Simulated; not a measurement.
**SnO2 (P4_2/mnm): Ga_Sn, q = +1**

Aim: the structure, spin and electronic states of Ga_Sn in SnO2 (P4_2/mnm) with charge +1. The model is a cell of 72 host atoms with 1 Sn taken out and 1 Ga put in.

Program: an electronic-structure code. Level of theory: plane-wave PAW DFT, r2SCAN; relaxation and single points of a defect supercell at fixed charge in a uniform background. Results are calculated unless marked as measured.

## Step 1: The starting structure

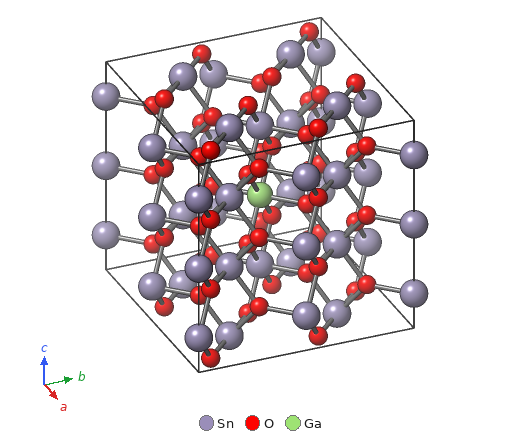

Start, viewed from a free direction; tin purple, oxygen red, gallium green. Some periodic images of atoms are drawn too.

The cell holds 72 atoms: 23 Sn, 48 O and 1 Ga. Its edges and angles: a = 9.516 Å, b = 9.516 Å, c = 9.602 Å, α = 90.0°, β = 90.0°, γ = 90.0°. It derives from SnO2 (space group P4_2/mnm). Nearest the centre at fractional (0.500, 0.500, 0.667): Ga68 at 0.00 Å, O71 at 2.06 Å, O18 at 2.06 Å, O28 at 2.07 Å, O45 at 2.07 Å, O34 at 2.07 Å, O51 at 2.07 Å, Sn62 at 3.20 Å. The cell carries charge +1.

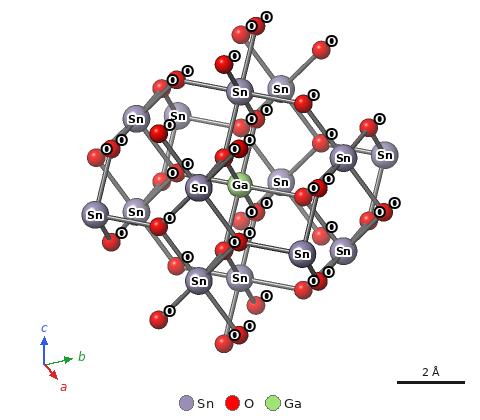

The atoms within 5 Å of the centre.

As a file:

```xyz
72
Lattice="9.5155 0.0000 0.0000 0.0000 9.5155 0.0000 0.0000 0.0000 9.6020" Properties=species:S:1:pos:R:3 pbc="T T T"
Sn    2.3789    2.3789    1.6003
Sn    0.0000    0.0000    0.0000
O     0.9233    3.8345    1.6003
O     3.8345    0.9233    1.6003
O     1.4556    1.4556    0.0000
O     3.3022    3.3022    0.0000
Sn    2.3789    2.3789    4.8010
Sn    0.0000    0.0000    3.2007
O     0.9233    3.8345    4.8010
O     3.8345    0.9233    4.8010
O     1.4556    1.4556    3.2007
O     3.3022    3.3022    3.2007
Sn    2.3789    2.3789    8.0017
Sn    0.0000    0.0000    6.4014
O     0.9233    3.8345    8.0017
O     3.8345    0.9233    8.0017
O     1.4556    1.4556    6.4014
O     3.3022    3.3022    6.4014
Sn    2.3789    7.1366    1.6003
Sn    0.0000    4.7578    0.0000
O     0.9233    8.5922    1.6003
O     3.8345    5.6810    1.6003
O     1.4556    6.2134    0.0000
O     3.3022    8.0599    0.0000
Sn    2.3789    7.1366    4.8010
Sn    0.0000    4.7578    3.2007
O     0.9233    8.5922    4.8010
O     3.8345    5.6810    4.8010
O     1.4556    6.2134    3.2007
O     3.3022    8.0599    3.2007
Sn    2.3789    7.1366    8.0017
Sn    0.0000    4.7578    6.4014
O     0.9233    8.5922    8.0017
O     3.8345    5.6810    8.0017
O     1.4556    6.2134    6.4014
O     3.3022    8.0599    6.4014
Sn    7.1366    2.3789    1.6003
Sn    4.7578    0.0000    0.0000
O     5.6810    3.8345    1.6003
O     8.5922    0.9233    1.6003
O     6.2134    1.4556    0.0000
O     8.0599    3.3022    0.0000
Sn    7.1366    2.3789    4.8010
Sn    4.7578    0.0000    3.2007
O     5.6810    3.8345    4.8010
O     8.5922    0.9233    4.8010
O     6.2134    1.4556    3.2007
O     8.0599    3.3022    3.2007
Sn    7.1366    2.3789    8.0017
Sn    4.7578    0.0000    6.4014
O     5.6810    3.8345    8.0017
O     8.5922    0.9233    8.0017
O     6.2134    1.4556    6.4014
O     8.0599    3.3022    6.4014
Sn    7.1366    7.1366    1.6003
Sn    4.7578    4.7578    0.0000
O     5.6810    8.5922    1.6003
O     8.5922    5.6810    1.6003
O     6.2134    6.2134    0.0000
O     8.0599    8.0599    0.0000
Sn    7.1366    7.1366    4.8010
Sn    4.7578    4.7578    3.2007
O     5.6810    8.5922    4.8010
O     8.5922    5.6810    4.8010
O     6.2134    6.2134    3.2007
O     8.0599    8.0599    3.2007
Sn    7.1366    7.1366    8.0017
Ga    4.7578    4.7578    6.4014
O     5.6810    8.5922    8.0017
O     8.5922    5.6810    8.0017
O     6.2134    6.2134    6.4014
O     8.0599    8.0599    6.4014
```

Screening for the image-charge correction: ε∞ = (4.60, 4.60, 4.91), ε0 = (13.48, 13.48, 10.42), from a response run on this crystal (DFPT, PBEsol) at that run's own cell.

The cell's shortest repeat is 9.5 Å.

The total moment is held at 2 μB.

## Step 2: Geometry, r2SCAN

Random displacements of about 0.05 Å break the site symmetry at the start, so that the relaxation can reach a distorted minimum if there is one. Forces are taken at one point at (¼, ¼, ¼). The cell holds 1 electron fewer than the neutral one, with a uniform background that keeps it neutral on the whole. The moment is locked at 2 μB to get this spin state; other moments, where tried, are runs of their own.

qp1_M2.relax/input.yaml reads:

```yaml
crystal:
  lattice:
    - [4.75775154, 0.0, 0.0]
    - [0.0, 4.75775154, 0.0]
    - [0.0, 0.0, 3.20068146]
  atoms:
    - { symbol: Sn, position: [0.5, 0.5, 0.5] }
    - { symbol: Sn, position: [0.0, 0.0, 0.0] }
    - { symbol: O, position: [0.19405723, 0.80594277, 0.5] }
    - { symbol: O, position: [0.80594277, 0.19405723, 0.5] }
    - { symbol: O, position: [0.30594277, 0.30594277, 0.0] }
    - { symbol: O, position: [0.69405723, 0.69405723, 0.0] }
  supercell: [2, 2, 3]
  defects: [{ substitution: { at: 67, symbol: Ga } }]
total_charge: 1
basis:
  ecutwfc: 500
  xc_grid: 2
hamiltonian:
  xc: r2scan
  pseudopotentials: { kind: paw, paw: { folder: soft_1 } }
kpoints:
  mp_grid: { grid: [1, 1, 1], shift: [0.25, 0.25, 0.25] }
magnetization:
  spin_polarized: true
  initial_magnetization: 2
  spin_locking: { lock_magnetization: hard }
scf:
  occupations: { method: fixed }
  max_iter: 80
output:
  forces: true
  charged_corrections: { epsilon: [4.6, 4.6, 4.91], static_epsilon: [13.48, 13.48, 10.42] }
relax:
  f_tol: 0.02
  max_steps: 80
  random_displacement: { amplitude: 0.05, seed: 8779 }
checkpoint:
  write: "../qp1_M2.relax.run"
  compress: false
  write_wavefunctions: true
  write_every: 100000
```

The run is started by

```bash
> dft run input.yaml --threads 8 --pin off --max-ram 15073MiB --backend cpu --events-out ev --progress --plain --runs-dir out
```

Numbers of over 12 decimals in the logs are rounded to 6 here.

What it wrote:

```text
[... repeated set-up lines and file paths are left out, and long positions are rounded to six places ...]
Warning: This run holds its total moment fixed (magnetization.spin_locking.lock_magnetization: hard) and mixes its density by anderson or broyden (scf.mixing.algorithm, typed or taken by auto). [...]
Engine: dft, aarch64-unknown-linux-gnu
Pseudopotentials: kind: paw
Pseudopotential: Sn, paw, valence charge 14, recommended cutoff 500 eV (meta_gga), soft_1/Sn.paw
Pseudopotential: O, paw, valence charge 6, recommended cutoff 500 eV (meta_gga), soft_1/O.paw
Pseudopotential: Ga, paw, valence charge 13, recommended cutoff 500 eV (meta_gga), soft_1/Ga.paw
Functional definition: r2SCAN
  parameter k0 = 0.174
  parameter k1 = 0.065
  parameter a1 = 4.9479
  exchange = r2scan_x(k0 = k0, k1 = k1, a1 = a1)
  correlation = r2scan_c
Crystal: 72 atoms, lattice volume = 869.415 Å³
Basis set: ecut = 500 eV, 22119 PW (Γ), exchange–correlation on 144×144×144 points (8 copies of the dense FFT grid, shifted against one another)
Bands: 384, of which v1, the nominal top of the filled ones, is band 311 counted from 1 (310 counted from 0)
Symmetry: 1 space group operations
k-points: 1
Non-local potential: Sn, projectors of the file, l = 0: 2, l = 1: 2, l = 2: 2, l = 3: 1
Non-local potential: O, projectors of the file, l = 0: 2, l = 1: 2, l = 2: 1
Non-local potential: Ga, projectors of the file, l = 0: 2, l = 1: 2, l = 2: 3, l = 3: 1
PAW form: soft (Blöchl's): semilocal exchange-correlation on the pseudo side does not see the compensation charge
PAW frozen core: Sn, regenerated for the run's functional (the file was generated under x = pbe(κ = 0.804, μ = 0.219515), c = pbe(β = 0.066725))
PAW frozen core: O, regenerated for the run's functional (the file was generated under x = pbe(κ = 0.804, μ = 0.219515), c = pbe(β = 0.066725))
PAW frozen core: Ga, regenerated for the run's functional (the file was generated under x = pbe(κ = 0.804, μ = 0.219515), c = pbe(β = 0.066725))
PAW one-centre angular grid: Sn, 590 points (default); XC on 160 Gauss nodes
PAW one-centre angular grid: O, 302 points (default); XC on 160 Gauss nodes
PAW one-centre angular grid: Ga, 590 points (default); XC on 160 Gauss nodes
Initial density: superposition of atomic densities (chi_scale 0.1, normalization cell, long waves kept (reshape's long-wave potential 0.06 eV rms))
Starting moments: Σ|m| = 2 μB on 72 of 72 sites
Initial wavefunctions: pseudopotential atomic-orbital guess
Functional: x = r2scan, c = r2scan; τ floored in thin density (d = 2e-4 eV/Å³)
SCF iter   1: F=—  HF=-169991.556826 eV  |F-HF|=—  |Δ(HF+E_count)|=         —  Δρ=4.36e-2 (↑4.32e-2 ↓4.36e-2)  dr2=4.98e1  dr2_τ=1.48e0  dr2_m=3.61e-1  M=2.000 μB ∫|m|=2.108 μB  β_m=1.20  ethr=3.10e-3  ⟨swp⟩=4.0  Hψ=2438  notcnv=0  defer=138
preconditioner: auto → Resta (q_TF=auto, 2.580 Å⁻¹)  ε∞=3.3  [insulator: Δε(μ)=0.105 eV  Ē_g=20.921 eV  n_scr=250 (ndim 8)  ℏωp=31.4 eV  f_vac=0.000  ε∞_Penn≈3.3]
spin=Collinear: Resta preconditioning applied to the charge; magnetization (m = ρ↑ − ρ↓) channel mixes plain (no charge-response kernel on spin).
SCF iter   2: F=—  HF=-169986.977182 eV  |F-HF|=—  |Δ(HF+E_count)|=    4.58e0  Δρ=2.80e-2 (↑2.80e-2 ↓2.78e-2)  dr2=1.89e1  dr2_τ=1.27e-1  dr2_m=1.95e-2  M=2.000 μB ∫|m|=2.322 μB  β_m=1.20  ethr=3.10e-3  ⟨swp⟩=3.0  Hψ=1460  notcnv=0  defer=140  κ⁻¹=1.0e0(r=1)
SCF iter   3: F=—  HF=-169987.075778 eV  |F-HF|=—  |Δ(HF+E_count)|=   9.86e-2  Δρ=1.73e-2 (↑1.40e-2 ↓1.73e-2)  dr2=4.98e0  dr2_τ=6.73e-2  dr2_m=1.65e-1  M=2.000 μB ∫|m|=2.369 μB  β_m=1.20  ethr=3.03e-3  ⟨swp⟩=3.0  Hψ=1260  notcnv=0  defer=140  κ⁻¹=1.1e-1(r=2)
SCF iter   4: F=—  HF=-169987.011294 eV  |F-HF|=—  |Δ(HF+E_count)|=   6.45e-2  Δρ=1.00e-2 (↑9.61e-3 ↓1.00e-2)  dr2=1.57e0  dr2_τ=3.99e-2  dr2_m=9.29e-2  M=2.000 μB ∫|m|=2.332 μB  β_m=1.20  ethr=8.00e-4  ⟨swp⟩=2.0  Hψ=820  notcnv=0  defer=141  κ⁻¹=1.0e-1(r=3)
SCF iter   5: F=—  HF=-169987.270649 eV  |F-HF|=—  |Δ(HF+E_count)|=   2.59e-1  Δρ=1.17e-2 (↑5.02e-3 ↓1.17e-2)  dr2=1.74e0  dr2_τ=3.81e-2  dr2_m=2.25e-1  M=2.000 μB ∫|m|=2.360 μB  β_m=1.20  ethr=2.53e-4  ⟨swp⟩=3.0  Hψ=1129  notcnv=0  defer=141  κ⁻¹=2.7e-2(r=4)
SCF iter   6: F=—  HF=-169987.237202 eV  |F-HF|=—  |Δ(HF+E_count)|=   3.34e-2  Δρ=4.19e-3 (↑3.75e-3 ↓4.19e-3)  dr2=2.52e-1  dr2_τ=6.91e-3  dr2_m=1.00e-2  M=2.000 μB ∫|m|=2.332 μB  β_m=1.20  ethr=2.53e-4  ⟨swp⟩=2.0  Hψ=837  notcnv=0  defer=141  κ⁻¹=8.9e-3(r=5)
SCF iter   7: F=—  HF=-169987.299593 eV  |F-HF|=—  |Δ(HF+E_count)|=   6.24e-2  Δρ=6.28e-3 (↑1.41e-3 ↓6.28e-3)  dr2=4.72e-1  dr2_τ=9.59e-3  dr2_m=7.33e-2  M=2.000 μB ∫|m|=2.346 μB  β_m=1.20  ethr=4.04e-5  ⟨swp⟩=2.0  Hψ=978  notcnv=0  defer=141  κ⁻¹=3.1e-3(r=6)
SCF iter   8: F=—  HF=-169987.288065 eV  |F-HF|=—  |Δ(HF+E_count)|=   1.15e-2  Δρ=1.78e-3 (↑1.07e-3 ↓1.78e-3)  dr2=4.94e-2  dr2_τ=9.25e-4  dr2_m=3.51e-3  M=2.000 μB ∫|m|=2.334 μB  β_m=1.20  ethr=4.04e-5  ⟨swp⟩=2.0  Hψ=722  notcnv=0  defer=142  κ⁻¹=9.0e-4(r=7)
SCF iter   9: F=—  HF=-169987.297619 eV  |F-HF|=—  |Δ(HF+E_count)|=   9.55e-3  Δρ=1.48e-3 (↑6.36e-4 ↓1.48e-3)  dr2=2.54e-2  dr2_τ=5.88e-4  dr2_m=3.72e-3  M=2.000 μB ∫|m|=2.336 μB  β_m=1.20  ethr=7.94e-6  ⟨swp⟩=2.0  Hψ=730  notcnv=0  defer=142  κ⁻¹=2.5e-4(r=8)
SCF iter  10: F=—  HF=-169987.299105 eV  |F-HF|=—  |Δ(HF+E_count)|=   1.49e-3  Δρ=5.43e-4 (↑4.89e-4 ↓5.43e-4)  dr2=4.41e-3  dr2_τ=9.59e-5  dr2_m=1.65e-4  M=2.000 μB ∫|m|=2.335 μB  β_m=1.20  ethr=4.09e-6  ⟨swp⟩=2.0  Hψ=810  notcnv=0  defer=142  κ⁻¹=1.9e-4(r=8)
SCF iter  11: F=—  HF=-169987.302179 eV  |F-HF|=—  |Δ(HF+E_count)|=   3.07e-3  Δρ=4.96e-4 (↑2.39e-4 ↓4.96e-4)  dr2=3.29e-3  dr2_τ=6.60e-5  dr2_m=3.90e-4  M=2.000 μB ∫|m|=2.335 μB  β_m=1.20  ethr=7.08e-7  ⟨swp⟩=2.5  Hψ=1326  notcnv=0  defer=136  κ⁻¹=1.1e-4(r=8)
SCF iter  12: F=—  HF=-169987.302432 eV  |F-HF|=—  |Δ(HF+E_count)|=   2.53e-4  Δρ=2.52e-4 (↑1.37e-4 ↓2.52e-4)  dr2=7.92e-4  dr2_τ=2.02e-5  dr2_m=1.12e-4  M=2.000 μB ∫|m|=2.334 μB  β_m=1.20  ethr=5.29e-7  ⟨swp⟩=2.0  Hψ=834  notcnv=0  defer=142  κ⁻¹=1.6e-4(r=8)
SCF iter  13: F=—  HF=-169987.302504 eV  |F-HF|=—  |Δ(HF+E_count)|=   7.13e-5  Δρ=9.48e-5 (↑6.82e-5 ↓9.48e-5)  dr2=1.68e-4  dr2_τ=2.57e-6  dr2_m=7.41e-6  M=2.000 μB ∫|m|=2.334 μB  β_m=1.20  ethr=1.27e-7  ⟨swp⟩=2.0  Hψ=810  notcnv=0  defer=142  κ⁻¹=3.1e-5(r=8)
SCF iter  14: F=—  HF=-169987.302508 eV  |F-HF|=—  |Δ(HF+E_count)|=   4.42e-6  Δρ=8.15e-5 (↑3.40e-5 ↓8.15e-5)  dr2=8.66e-5  dr2_τ=2.10e-6  dr2_m=1.20e-5  M=2.000 μB ∫|m|=2.334 μB  β_m=1.20  ethr=2.70e-8  ⟨swp⟩=2.0  Hψ=966  notcnv=0  defer=142  κ⁻¹=5.9e-5(r=8)
[...]
SCF iter   6: F=—  HF=-169988.887701 eV  |F-HF|=—  |Δ(HF+E_count)|=   3.91e-7  Δρ=1.52e-5 (↑9.19e-6 ↓1.52e-5)  dr2=3.94e-6  dr2_τ=8.07e-8  dr2_m=3.71e-7  M=2.000 μB ∫|m|=2.336 μB  β_m=1.20  ethr=6.64e-9  ⟨swp⟩=2.0  Hψ=960  notcnv=0  defer=136  κ⁻¹=6.5e-4(r=5)
SCF iter   7: F=—  HF=-169988.887702 eV  |F-HF|=—  |Δ(HF+E_count)|=   5.98e-7  Δρ=8.02e-6 (↑6.32e-6 ↓8.02e-6)  dr2=1.56e-6  dr2_τ=1.68e-8  dr2_m=3.92e-8  M=2.000 μB ∫|m|=2.336 μB  β_m=1.20  ethr=6.33e-10  ⟨swp⟩=1.0  Hψ=632  notcnv=0  defer=136  κ⁻¹=2.9e-4(r=6)
SCF iter   8: F=—  HF=-169988.887702 eV  |F-HF|=—  |Δ(HF+E_count)|=   2.71e-7  Δρ=7.78e-6 (↑3.76e-6 ↓7.78e-6)  dr2=9.14e-7  dr2_τ=1.85e-8  dr2_m=9.81e-8  M=2.000 μB ∫|m|=2.336 μB  β_m=1.20  ethr=2.51e-10  ⟨swp⟩=2.0  Hψ=957  notcnv=0  defer=136  κ⁻¹=9.7e-5(r=7)
SCF iter   9: F=—  HF=-169988.887702 eV  |F-HF|=—  |Δ(HF+E_count)|=   1.18e-8  Δρ=2.02e-6 (↑1.56e-6 ↓2.02e-6)  dr2=8.75e-8  dr2_τ=1.50e-9  dr2_m=3.56e-9  M=2.000 μB ∫|m|=2.336 μB  β_m=1.20  ethr=1.61e-11  ⟨swp⟩=2.5  Hψ=2297  notcnv=0  κ⁻¹=6.6e-5(r=8)
SCF iter  10: F=—  HF=-169988.887702 eV  |F-HF|=—  |Δ(HF+E_count)|=   1.02e-8  Δρ=1.10e-6 (↑7.46e-7 ↓1.10e-6)  dr2=1.83e-8  dr2_τ=4.40e-10  dr2_m=1.49e-9  M=2.000 μB ∫|m|=2.336 μB  β_m=1.20  ethr=1.41e-11  ⟨swp⟩=3.0  Hψ=2015  notcnv=0  κ⁻¹=6.0e-5(r=8)
SCF iter  11: F=-169988.887702 eV  HF=-169988.887702 eV  |F-HF|=7.65e-9  |Δ(HF+E_count)|=   6.52e-9  Δρ=6.27e-7 (↑5.41e-7 ↓6.27e-7)  dr2=7.17e-9  dr2_τ=1.42e-10  dr2_m=2.42e-10  M=2.000 μB ∫|m|=2.336 μB  ethr=2.95e-12  ⟨swp⟩=2.0  Hψ=1398  notcnv=0
SCF 6 converged in 11 iterations: F = -169988.887702 eV  dr2 = 7.17e-9
relax step   6: F+E_penalty+E_count = -169988.88770239 eV  Δ(F+E_penalty+E_count) = -2.193e-4 eV  max|allowed force component| = 4.402e-3 eV/Å  Δτ_max = 0.0030 Å  (11 SCF iters, accepted)
NSCF: frozen V_eff on 1 k-points
the band table was solved once a step of the walk had ended and its energy, with any forces and stress, was formed, with the checks that follow a solve (3366 applications of the Hamiltonian). They found nothing against the state; [...]
iter 1 solved again at ethr=1.15e-12 eV; its pass at ethr=3.10e-3 eV (dr2=7.15e-9 eV) is discarded
SCF iter   1: F=—  HF=-169988.887702 eV  |F-HF|=—  |Δ(HF+E_count)|=         —  Δρ=6.27e-7 (↑5.40e-7 ↓6.27e-7)  dr2=7.19e-9  dr2_τ=1.43e-10  dr2_m=2.42e-10  M=2.000 μB ∫|m|=2.336 μB  β_m=1.20  ethr=1.15e-12  ⟨swp⟩=2.0  Hψ=2690  notcnv=0
SCF iter   2: F=-169988.887702 eV  HF=-169988.887702 eV  |F-HF|=5.06e-9  |Δ(HF+E_count)|=   4.60e-9  Δρ=4.42e-7 (↑4.16e-7 ↓4.42e-7)  dr2=3.49e-9  dr2_τ=7.74e-11  dr2_m=1.07e-10  M=2.000 μB ∫|m|=2.336 μB  ethr=1.15e-12  ⟨swp⟩=2.0  Hψ=1398  notcnv=0
SCF 7 converged in 2 iterations: F = -169988.887702 eV  dr2 = 3.49e-9
NSCF: frozen V_eff on 1 k-points
the band table was solved once a step of the walk had ended and its energy, with any forces and stress, was formed, with the checks that follow a solve (2431 applications of the Hamiltonian). They found nothing against the state; [...]
SCF converged after 2 iterations
Stability not checked: this state was not tested for a lower state beside it, because the mixer in use, unlike msr1, does not test its closes by its own steps (another_mixer; see scf.mixing.algorithm and scf.lower_state_search)
Magnetization: 2.0000 μB (312.0000 up, 310.0000 down)
Absolute magnetization: 2.3371 μB (∫|ρ↑−ρ↓|, with the PAW one-centre terms)
Spin contamination: 0.0049 ħ² per cell (⟨S²⟩ above its minimum at these occupations)
Per-site moments (μB) at R_I (Å): [(-0.000926935, 0.848999), (-0.000882553, 0.850037), (0.020545, 0.849035), [... 69 left out ...]
Free energy (F): -169988.887702 eV
Harris-Foulkes:  -169988.887702 eV  (|F-HF|=5.06e-9)
Internal energy: -169988.887702 eV  (E = F + TS)
E sigma→0 (E₀):  -169988.887702 eV
Fermi energy:    8.468143 (↑ 8.475433, ↓ 8.336813) eV
--- Per-component energies (eV) ---
  E_band       = -1978.408813
  E_kinetic    = 12165.431130
  E_local      = -38754.683449  (includes V_loc(G=0)·N_el)
  E_nonlocal   = 5742.687575
  E_hartree    = 17871.699154
  E_xc         = -6079.577944
  E_vxc        = -6859.525445  (∫ρ·V_xc dr)
  E_paw        = -111135.858350  (= ΣΔE_a)
  E_vpaw       = -10446.164724  (= ΣTr[D̂ρ^β])
  E_aug_tail   = 0.014619  (compensation charges beyond the density's cutoff)
  E_vtau       = 430.433205  (kinetic-family band-sum trace: ∫τ·v_τ [+ j·A + Jᵃ·Aᵃ] dr)
  E_ewald      = -49813.326585
  E_core_change = 14.726148  (= ΣΔE_core)
  E_smearing   = -0.000000  (= −TS)
  E_closure    = -0.000000  (closes the sum)
  E_deformation_potential = 17.496895  (in the stress; not in F)
  Σ components = -169988.887702   (vs F -169988.887702, Δ=0.00e0)
--- Forces (eV/Å), atoms counted from 1 ---
  atom   1  Sn     0.00070406     0.00110062     0.00134902
  atom   2  Sn     0.00095464    -0.00144424    -0.00150085
  [... 15 atoms left out ...]
  atom  18  O     -0.00072412     0.00019129    -0.00027725
  [... 9 atoms left out ...]
  atom  28  O     -0.00169531     0.00086421     0.00052107
  [... 5 atoms left out ...]
  atom  34  O     -0.00097514     0.00125276     0.00027806
  [... 10 atoms left out ...]
  atom  45  O      0.00118803     0.00011608    -0.00184925
  [... 5 atoms left out ...]
  atom  51  O     -0.00057320     0.00034107    -0.00099345
  [... 1 atom left out ...]
  atom  53  O      0.00087369     0.00020686    -0.00037655
  [... 2 atoms left out ...]
  atom  56  Sn    -0.00106952     0.00044641    -0.00192899
  [... 5 atoms left out ...]
  atom  62  Sn     0.00364172    -0.00235072    -0.00056580
  [... 5 atoms left out ...]
  atom  68  Ga     0.00234326    -0.00438804     0.00327858
  [... 2 atoms left out ...]
  atom  71  O     -0.00059559     0.00079608    -0.00035731
  [... 1 atom left out ...]
  max |Σ_I F_I| component: 9.93e-4 eV/Å
--- Charged-cell corrections in eV (Makov–Payne, q = +1.000 e, ε = [13.480, 13.480, 10.420]) ---
  F (periodic)     = -169988.887702  (uncorrected; the corrections below are reported, never added to it)
  E_corr1          = +0.171879  (monopole, q²α_M/2ε̄L, of the cell on which ε is isotropic)
  F Makov-Payne    = -169988.715823  (F + E_corr1; no measured alignment; for a localised charge, not one spread in a band: unchecked)
  no potential alignment in this run, which stands beside a crystal: run the host's input off dft write-host-input, and read the two finished runs by dft place-levels (neither reads a slab, a wire or a sheet, whose cell leaves a vacuum)
--- Band table (eV) ---
  k-point 0 ↑: bands = ["-12.8864", "-12.8752", "-12.7782", "-12.7765", [... 376 left out ...] "20.6987", "20.7358", "20.7983", "20.8409"]
  k-point 0 ↓: bands = ["-12.8764", "-12.8642", "-12.7651", "-12.7649", [... 376 left out ...] "20.7209", "20.7548", "20.8202", "20.8623"]
--- Relaxed structure (6 steps of the walk, 6 accepted, 0 SCFs on fresh bases) ---
  F+E_penalty+E_count = -169988.88770239 eV   max|allowed force component| = 4.402e-3 eV/Å
  atoms:
    - { symbol: Sn, position: [0.250383, 0.249993, 0.166830] }
    - { symbol: Sn, position: [0.000586, 0.000268, -1.4425185506309256e-5] }
    [... 15 atoms left out ...]
    - { symbol: O, position: [0.351828, 0.351445, 0.666275] }
    [... 9 atoms left out ...]
    - { symbol: O, position: [0.405268, 0.595068, 0.506636] }
    [... 5 atoms left out ...]
    - { symbol: O, position: [0.405477, 0.595282, 0.827708] }
    [... 10 atoms left out ...]
    - { symbol: O, position: [0.595376, 0.404867, 0.506685] }
    [... 5 atoms left out ...]
    - { symbol: O, position: [0.595645, 0.405133, 0.827687] }
    [... 1 atom left out ...]
    - { symbol: O, position: [0.654565, 0.151010, 0.667134] }
    [... 2 atoms left out ...]
    - { symbol: Sn, position: [0.500311, 0.499958, -0.002752] }
    [... 5 atoms left out ...]
    - { symbol: Sn, position: [0.500545, 0.500245, 0.337122] }
    [... 5 atoms left out ...]
    - { symbol: Ga, position: [0.500422, 0.500243, 0.667148] }
    [... 2 atoms left out ...]
    - { symbol: O, position: [0.649150, 0.648731, 0.668092] }
    [... 1 atom left out ...]
```

Run time: 4.6 min. Hardware: 8 threads of Arm Neoverse V2, shared host; peak memory 5 GiB; 35 min of CPU time.

(Part 1 of 2 ends here.)

[Logs are printed without paths, hosts, clocks, repeated set-up lines and the standing remarks that a program may print on its own settings, such as how far it seeks lower states.]

[Hosts, paths, dates, database ids (printed as entryN), source tags and the programs' standing remarks are cut or masked in the printed files.]

[A defect's name tells the site on which it was built; relaxed atoms can leave that site.]

[For some hosts the program warned that the k-mesh of the response run may be too coarse for force constants and the static dielectric constant; such warnings are not shown here.]
